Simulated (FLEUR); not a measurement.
**Magnetic state of CeCoSi from several starts**

Wanted: the moments of CeCoSi and the energy of each order that was tried.

Calculated with FLEUR MaX-R8.1; PBE with U = 6 eV on Ce f; all-electron FLAPW, Dirac cores, scalar-relativistic bands.

## (1) The starting structure

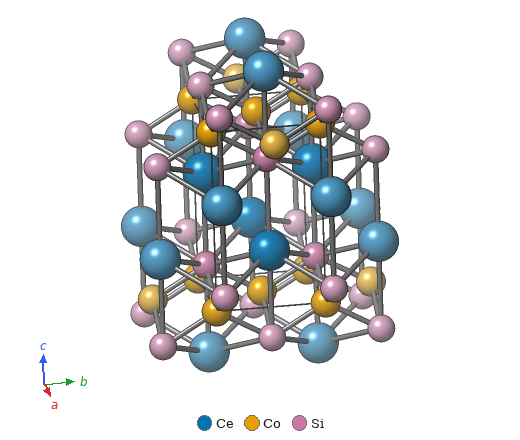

The starting structure, seen slightly off an axis (cerium blue, cobalt orange, silicon pink). Some periodic images of atoms are drawn too.

Coordinates:

```xyz
6
Lattice="4.0243 0.0000 0.0000 0.0000 4.0243 0.0000 0.0000 0.0000 6.8434" Properties=species:S:1:pos:R:3 pbc="T T T"
Ce    0.0000    2.0122    2.1678
Ce    2.0122    0.0000    4.6757
Co    0.0000    0.0000    0.0000
Co    2.0122    2.0122    0.0000
Si    0.0000    2.0122    5.6844
Si    2.0122    0.0000    1.1590
```

The cell comes from a database of computed structures and need not be the stable phase.

## (2) Run 1 (ferro ++++)

The parallel start is the test of whether parallel moments hold. A Hubbard U acts on the open shell, since semilocal functionals spread its electrons too much.

The file n_mmp_mat seeds the f occupations with whole cubic orbitals by Hund's first rule, so that the U acts from the first pass. inpgen writes inp.xml from crystal.txt; cutoffs, mixing, functional, smearing and local orbitals are then set in the file. The k list default-1 (kpts.xml, not shown) is a Γ-centred 10×10×6 mesh; where the ranks do not divide the number of points, some are split in two of half the weight.

File inp.xml:

```
<?xml version="1.0" encoding="UTF-8" standalone="no"?>
<fleurInput fleurInputVersion="0.39">
   <comment>
      CeCoSi
   </comment>
   <calculationSetup>
      <cutoffs Kmax="4.4" Gmax="13.2" GmaxXC="13.2" numbands="0"/>
      <scfLoop itmax="120" minDistance="0.0001" maxIterBroyd="15" imix="Anderson" alpha="0.05" precondParam="0.0" spinf="2.0" sdNocoIR="T"/>
      <coreElectrons ctail="T" frcor="F" kcrel="0" coretail_lmax="0"/>
      <xcFunctional name="pbe" relativisticCorrections="F"/>
      <magnetism jspins="2"/>
      <soc l_soc="F" theta="0.0" phi="0.0" spav="F"/>
      <expertModes spex="0" secvar="F"/>
      <geometryOptimization l_f="F" forcealpha="1.0" forcemix="BFGS" epsdisp="0.00001" epsforce="0.00001"/>
      <ldaU l_linMix="F" mixParam="0.05" spinf="1.0"/>
   </calculationSetup>
   <cell>
      <bzIntegration valenceElectrons="66.0" mode="hist" fermiSmearingEnergy="0.00367493">
         <kPointListSelection listName="default-1"/>
         <xi:include xmlns:xi="http://www.w3.org/2001/XInclude" href="kpts.xml"> </xi:include>
      </bzIntegration>
      <xi:include xmlns:xi="http://www.w3.org/2001/XInclude" href="sym.xml"> </xi:include>
      <bulkLattice scale="1.0">
         <bravaisMatrix>
            <row-1>    7.6048860703542154     0.0000000000000000     0.0000000000000000</row-1>
            <row-2>    0.0000000000000000     7.6048860703542154     0.0000000000000000</row-2>
            <row-3>    0.0000000000000000     0.0000000000000000    12.9322113441523481</row-3>
         </bravaisMatrix>
      </bulkLattice>
   </cell>
   <atomSpecies>
      <species name="Cerium (Ce1.000" element="Ce" atomicNumber="58">
         <mtSphere radius="2.8" gridPoints="925" logIncrement="0.014"/>
         <atomicCutoffs lmax="10" lnonsphr="8"/>
         <electronConfig flipSpins="F">
            <coreConfig>(1s1/2) (2s1/2) (2p1/2) (2p3/2) (3s1/2) (3p1/2) (3p3/2) (4s1/2) (3d3/2) (3d5/2) (4p1/2) (4p3/2) (4d3/2) (4d5/2)</coreConfig>
            <valenceConfig>(5s1/2) (5p1/2) (5p3/2) (6s1/2) (5d3/2) (5d5/2) (4f5/2) (4f7/2)</valenceConfig>
            <stateOccupation state="(5d3/2)" spinUp="0.2" spinDown="0.2"/>
            <stateOccupation state="(5d5/2)" spinUp="0.3" spinDown="0.3"/>
            <stateOccupation state="(4f5/2)" spinUp="0.4285714285714" spinDown="0.0"/>
            <stateOccupation state="(4f7/2)" spinUp="0.5714285714286" spinDown="0.0"/>
         </electronConfig>
         <energyParameters s="6" p="6" d="5" f="4"/>
         <ldaU l="3" U="6.0" J="0.0" l_amf="F"/>
         <lo type="SCLO" l="0" n="5" eDeriv="0"/>
         <lo type="SCLO" l="1" n="5" eDeriv="0"/>
      </species>
      <species name="Cobalt (Co2.001" element="Co" atomicNumber="27">
         <mtSphere radius="2.59" gridPoints="857" logIncrement="0.014"/>
         <atomicCutoffs lmax="10" lnonsphr="8"/>
         <electronConfig flipSpins="F">
            <coreConfig>(1s1/2) (2s1/2) (2p1/2) (2p3/2)</coreConfig>
            <valenceConfig>(3s1/2) (3p1/2) (3p3/2) (4s1/2) (3d3/2) (3d5/2)</valenceConfig>
            <stateOccupation state="(3d3/2)" spinUp="1.5005" spinDown="1.2995"/>
            <stateOccupation state="(3d5/2)" spinUp="3.0" spinDown="1.2"/>
         </electronConfig>
         <energyParameters s="4" p="4" d="3" f="4"/>
         <lo type="SCLO" l="0" n="3" eDeriv="0"/>
         <lo type="SCLO" l="1" n="3" eDeriv="0"/>
      </species>
      <species name="Silicon (Si)" element="Si" atomicNumber="14">
         <mtSphere radius="1.69" gridPoints="559" logIncrement="0.02"/>
         <atomicCutoffs lmax="6" lnonsphr="4"/>
         <electronConfig flipSpins="F">
            <coreConfig>(1s1/2) (2s1/2) (2p1/2) (2p3/2)</coreConfig>
            <valenceConfig>(3s1/2) (3p1/2) (3p3/2)</valenceConfig>
            <stateOccupation state="(3p1/2)" spinUp="0.333333" spinDown="0.333333"/>
            <stateOccupation state="(3p3/2)" spinUp="0.666667" spinDown="0.666667"/>
         </electronConfig>
         <energyParameters s="3" p="3" d="3" f="4"/>
      </species>
   </atomSpecies>
   <atomGroups>
      <atomGroup species="Cerium (Ce1.000">
         <relPos label="                   1">-1.000/4.000 1.000/4.000 .3167680400</relPos>
         <relPos label="                   2">1.000/4.000 -1.000/4.000 -.3167680400</relPos>
         <force calculate="T" relaxXYZ="TTT"/>
      </atomGroup>
      <atomGroup species="Cobalt (Co2.001">
         <relPos label="                   3">-1.000/4.000 -1.000/4.000 .0000000000</relPos>
         <relPos label="                   4">1.000/4.000 1.000/4.000 .0000000000</relPos>
         <force calculate="T" relaxXYZ="TTT"/>
      </atomGroup>
      <atomGroup species="Silicon (Si)">
         <relPos label="                   5">-1.000/4.000 1.000/4.000 -.1693653100</relPos>
         <relPos label="                   6">1.000/4.000 -1.000/4.000 .1693653100</relPos>
         <force calculate="T" relaxXYZ="TTT"/>
      </atomGroup>
   </atomGroups>
   <output dos="F" band="F" slice="F">
      <bandDOS minEnergy="-.5*Htr" maxEnergy="0.5*Htr" sigma="0.015" storeEVData="T"/>
      <plotting iplot="0" polar="F">
         <plot TwoD="T" vec1="  1.0  0.0  0.0" vec2="  0.0  1.0  0.0" vec3="  0.0  0.0  1.0" zero="  0.0  0.0  0.0" file="plot"/>
      </plotting>
      <moessbauerParams electricFieldGradient="F" isomerShift="F" coreHyperfine="F" valenceHyperfine="F"/>
   </output>
</fleurInput>
```

File crystal.txt:

```
CeCoSi
&input film=F cartesian=F /
4.02433240000  0.00000000000  0.00000000000
0.00000000000  4.02433240000  0.00000000000
0.00000000000  0.00000000000  6.84343153000
1.8897261246
1.0 1.0 1.0

6
58 0.00000000000  0.50000000000  0.31676804000 : 1.000
58 0.50000000000  0.00000000000  0.68323196000 : 1.000
27 0.00000000000  0.00000000000  0.00000000000 : 2.001
27 0.50000000000  0.50000000000  0.00000000000 : 2.001
14 0.00000000000  0.50000000000  0.83063469000
14 0.50000000000  0.00000000000  0.16936531000

&kpt div1=10 div2=10 div3=6 gamma=T /
```

Run with:

```bash
> OMP_NUM_THREADS=1 inpgen -f crystal.txt > inpgen.log  # inp.xml is then edited as shown
> OMP_NUM_THREADS=1 mpirun -n 4 fleur_MPI > fleur.log
```

Log:

```text
Welcome to FLEUR        (www.flapw.de)
      MaX-Release 8.1          (www.max-centre.eu)

 ========== k-point set info ==========
 Selected k-point list: default-1
 k-point list type: mesh
 10 x 10 x 6
 Number of k points: 84

 ------------Calculation Setup---------------------------
 Number of MPI-tasks      :            4
 Number of PE/node        :            4
 Number of OMP-threads    :            1
 k-points in parallel     :            4
 pe's per k-point         :            1
 No of k-point loops      :           21
 Eigenvalue solver        :       lapack
 Number of basis functions:         1126
 Approximate size of matrices (H+S) per k-point:         0.019 GB
 --------------------------------------------------------
 Iteration:     1   Distance:      28.53903889 me/bohr^3
 Iteration:     2   Distance:      23.42049982 me/bohr^3
 Iteration:     3   Distance:      21.81443833 me/bohr^3
 Iteration:     4   Distance:      17.58222610 me/bohr^3
 Iteration:     5   Distance:      16.34211811 me/bohr^3
 Iteration:     6   Distance:       8.14276806 me/bohr^3
 Iteration:     7   Distance:      16.38413108 me/bohr^3
 Iteration:     8   Distance:       4.81041630 me/bohr^3
 Iteration:     9   Distance:       6.25260343 me/bohr^3
 Iteration:    10   Distance:       3.47023637 me/bohr^3
[... 13 iterations left out ...]
 Iteration:    24   Distance:       0.01267090 me/bohr^3
 Iteration:    25   Distance:       0.00594437 me/bohr^3
 Iteration:    26   Distance:       0.00193606 me/bohr^3
 Iteration:    27   Distance:       0.00231811 me/bohr^3
 Iteration:    28   Distance:       0.00028666 me/bohr^3
 Iteration:    29   Distance:       0.00020419 me/bohr^3
 Iteration:    30   Distance:       0.00020911 me/bohr^3
 Iteration:    31   Distance:       0.00020652 me/bohr^3
 Iteration:    32   Distance:       0.00014289 me/bohr^3
 Iteration:    33   Distance:       0.00008206 me/bohr^3

 ********************************************************************
 Run finished successfully
 Stop message:
   all done
 ********************************************************************

--- out.xml (last complete iteration) ---
<iteration numberForCurrentRun="   33" overallNumber="   33">
         [... left out ...]
         <bandgap value="0.0037721759" units="eV"/>
         <sumValenceSingleParticleEnergies value="-28.0921529126" units="Htr"/>
         <FermiEnergy value="0.4171901419" units="Htr"/>
         <valenceDensity>
            <mtCharges spin="1">
               <mtCharge atomType="1" total="5.4229097" s="1.0472118" p="2.8610754" d="0.5018114" f="1.0088119"/>
               <mtCharge atomType="2" total="8.7705499" s="1.3152452" p="3.3793021" d="4.0452613" f="0.0240147"/>
               <mtCharge atomType="3" total="0.5292008" s="0.2421623" p="0.2638206" d="0.0217128" f="0.0013187"/>
            </mtCharges>
            <mtCharges spin="2">
               <mtCharge atomType="1" total="4.4190555" s="1.0454058" p="2.8546580" d="0.4727061" f="0.0422629"/>
               <mtCharge atomType="2" total="8.4130810" s="1.3082124" p="3.3881176" d="3.6865343" f="0.0236740"/>
               <mtCharge atomType="3" total="0.5363010" s="0.2437796" p="0.2681368" d="0.0228856" f="0.0013312"/>
            </mtCharges>
            <spinDependentCharge spin="1" total="34.3721217" interstitial="4.9268010" mtSpheres="29.4453207"/>
            <spinDependentCharge spin="2" total="31.6278783" interstitial="4.8910033" mtSpheres="26.7368750"/>
            <totalCharge value="66.0000000000"/>
         </valenceDensity>
         [... left out ...]
         <allElectronCharges>
            <spinDependentCharge spin="1" total="100.3721217" interstitial="4.9432639" mtSpheres="95.4288578"/>
            <spinDependentCharge spin="2" total="97.6278782" interstitial="4.9074806" mtSpheres="92.7203976"/>
            <totalCharge value="197.9999999436"/>
         </allElectronCharges>
         <magneticMomentsInMTSpheres units="muBohr">
            <globalMagMoment atomType="1" vec="0.00000   0.00000   1.00386"/>
            <localMagMoment atomType="1" vec="0.00000   0.00000   1.00386"/>
            <globalMagMoment atomType="2" vec="0.00000   0.00000   0.35747"/>
            <localMagMoment atomType="2" vec="0.00000   0.00000   0.35747"/>
            <globalMagMoment atomType="3" vec="0.00000   0.00000  -0.00709"/>
            <localMagMoment atomType="3" vec="0.00000   0.00000  -0.00709"/>
         </magneticMomentsInMTSpheres>
         <moessbauerParams unitsHFF="kG" unitsIS="e/bohr^3" unitsEFG="Htr/bohr^2">
         </moessbauerParams>
         <totalEnergy value="   -21097.8521611866" units="Htr">
            <sumOfEigenvalues value="   -12840.3285857813">
               <coreElectrons value="-12812.2364328687"/>
               <valenceElectrons value="-28.0921529126"/>
            </sumOfEigenvalues>
            <densityCoulombPotentialIntegral value="-34515.0459252417"/>
            <densityEffectivePotentialIntegral value="-35273.8035944935"/>
            <chargeDenXCDenIntegral value="-582.0727415937"/>
            <FockExchangeEnergyValence value="0.0000000000"/>
            <FockExchangeEnergyCore value="0.0000000000"/>
            <atomTypeDependentContributions atomType="1">
               <electronNucleiInteractionDifferentMTs value="21567.7804508666"/>
               <MadelungTerm value="-64.3378885354"/>
            </atomTypeDependentContributions>
            <atomTypeDependentContributions atomType="2">
               <electronNucleiInteractionDifferentMTs value="3350.2010121099"/>
               <MadelungTerm value="-8.6801433438"/>
            </atomTypeDependentContributions>
            <atomTypeDependentContributions atomType="3">
               <electronNucleiInteractionDifferentMTs value="676.5854271027"/>
               <MadelungTerm value="-24.3548555012"/>
            </atomTypeDependentContributions>
            <dftUCorrection value="-0.2083117754"/>
            <tkbTimesEntropy value="0.0041818749"/>
            <freeEnergy value="-21097.8563430615"/>
            <extrapolationTo0K value="-21097.8542521240"/>
         </totalEnergy>
         <ldaUDensityMatrix>
            <densityMatrixFor spin="1" atomType="1" uIndex="1" l="3" U="6.00000000" J="0.00000000">
               (+0.00569,+0.00000) (+0.00000,+0.00000) (+0.00000,+0.00000) (+0.00000,+0.00000) (-0.00045,+0.00000) (+0.00000,+0.00000) (+0.00000,+0.00000)
               (+0.00000,+0.00000) (+0.48883,+0.00000) (+0.00000,+0.00000) (+0.00000,+0.00000) (+0.00000,+0.00000) (-0.48290,+0.00000) (+0.00000,+0.00000)
               (+0.00000,+0.00000) (+0.00000,+0.00000) (+0.00623,+0.00000) (+0.00000,+0.00000) (+0.00000,+0.00000) (+0.00000,+0.00000) (-0.00045,+0.00000)
               (+0.00000,+0.00000) (+0.00000,+0.00000) (+0.00000,+0.00000) (+0.00732,+0.00000) (+0.00000,+0.00000) (+0.00000,+0.00000) (+0.00000,+0.00000)
               (-0.00045,+0.00000) (+0.00000,+0.00000) (+0.00000,+0.00000) (+0.00000,+0.00000) (+0.00623,+0.00000) (+0.00000,+0.00000) (+0.00000,+0.00000)
               (+0.00000,+0.00000) (-0.48290,+0.00000) (+0.00000,+0.00000) (+0.00000,+0.00000) (+0.00000,+0.00000) (+0.48883,+0.00000) (+0.00000,+0.00000)
               (+0.00000,+0.00000) (+0.00000,+0.00000) (-0.00045,+0.00000) (+0.00000,+0.00000) (+0.00000,+0.00000) (+0.00000,+0.00000) (+0.00569,+0.00000)
            </densityMatrixFor>
            <densityMatrixFor spin="2" atomType="1" uIndex="1" l="3" U="6.00000000" J="0.00000000">
               (+0.00557,+0.00000) (+0.00000,+0.00000) (+0.00000,+0.00000) (+0.00000,+0.00000) (-0.00043,+0.00000) (+0.00000,+0.00000) (+0.00000,+0.00000)
               (+0.00000,+0.00000) (+0.00587,+0.00000) (+0.00000,+0.00000) (+0.00000,+0.00000) (+0.00000,+0.00000) (-0.00028,+0.00000) (+0.00000,+0.00000)
               (+0.00000,+0.00000) (+0.00000,+0.00000) (+0.00617,+0.00000) (+0.00000,+0.00000) (+0.00000,+0.00000) (+0.00000,+0.00000) (-0.00043,+0.00000)
               (+0.00000,+0.00000) (+0.00000,+0.00000) (+0.00000,+0.00000) (+0.00706,+0.00000) (+0.00000,+0.00000) (+0.00000,+0.00000) (+0.00000,+0.00000)
               (-0.00043,+0.00000) (+0.00000,+0.00000) (+0.00000,+0.00000) (+0.00000,+0.00000) (+0.00617,+0.00000) (+0.00000,+0.00000) (+0.00000,+0.00000)
               (+0.00000,+0.00000) (-0.00028,+0.00000) (+0.00000,+0.00000) (+0.00000,+0.00000) (+0.00000,+0.00000) (+0.00587,+0.00000) (+0.00000,+0.00000)
               (+0.00000,+0.00000) (+0.00000,+0.00000) (-0.00043,+0.00000) (+0.00000,+0.00000) (+0.00000,+0.00000) (+0.00000,+0.00000) (+0.00557,+0.00000)
            </densityMatrixFor>
         </ldaUDensityMatrix>
         <ldaUDensityMatrixConvergence>
            <distance spin="1" distance="0.000000"/>
            <distance spin="2" distance="0.000000"/>
         </ldaUDensityMatrixConvergence>
         <densityConvergence units="me/bohr^3">
            <chargeDensity spin="1" distance="0.0000698980"/>
            <chargeDensity spin="2" distance="0.0000221411"/>
            <overallChargeDensity distance="0.0000820560"/>
            <spinDensity distance="0.0000633936"/>
         </densityConvergence>
      </iteration>
```

The job ended after 11 min (4 MPI ranks of Arm Neoverse V2, shared host; peak memory 0.57 GiB).

Spin moment in the muffin-tin sphere by atom:

```
atom  spin moment in the muffin-tin sphere (μB)
 Ce1                                       1.00
 Ce2                                       1.00
 Co3                                       0.36
 Co4                                       0.36
 Si5                                      -0.01
 Si6                                      -0.01
```

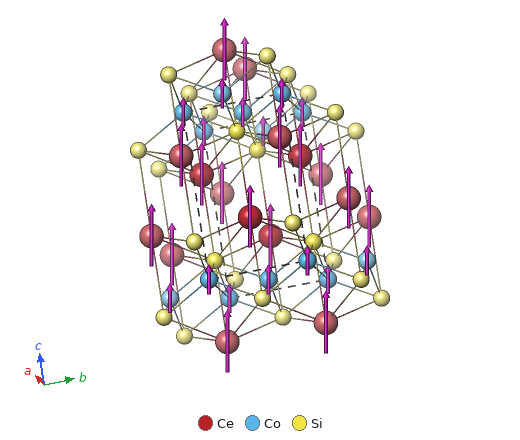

Spin moment in the muffin-tin sphere as arrows, the longest 1.00 μB. Up and down stand for the sign. Arrows give size and sign along the axis of quantisation, drawn up and down the page. Each arrow also spans its atom, so small moments look longer than they are. Some periodic images of atoms are drawn too.

Numbers from this step:

```
free energy                                                       : -574101.9179 eV
program's band gap on this mesh (in a metal only a level spacing) : 0.003772 eV
net moment                                                        : 2.744 μB
final state                                                       : ferromagnetic
```

After 33 cycles the largest moment stands at 1.00 μB.

(Part 1 of 3 ends here.)

[Logs and program files are shortened in this print: banners, set-up blocks, solver, clock and traceback lines can be left out without a mark of their own.]

[Logs are printed without paths, hosts, clocks, repeated set-up lines and the standing remarks that a program may print on its own settings, such as how far it seeks lower states.]

[Hosts, paths, dates, database ids (printed as entryN), source tags and the programs' standing remarks are cut or masked in the printed files.]

[Where a cell is said to come from a database of computed structures, the database is the Materials Project.]
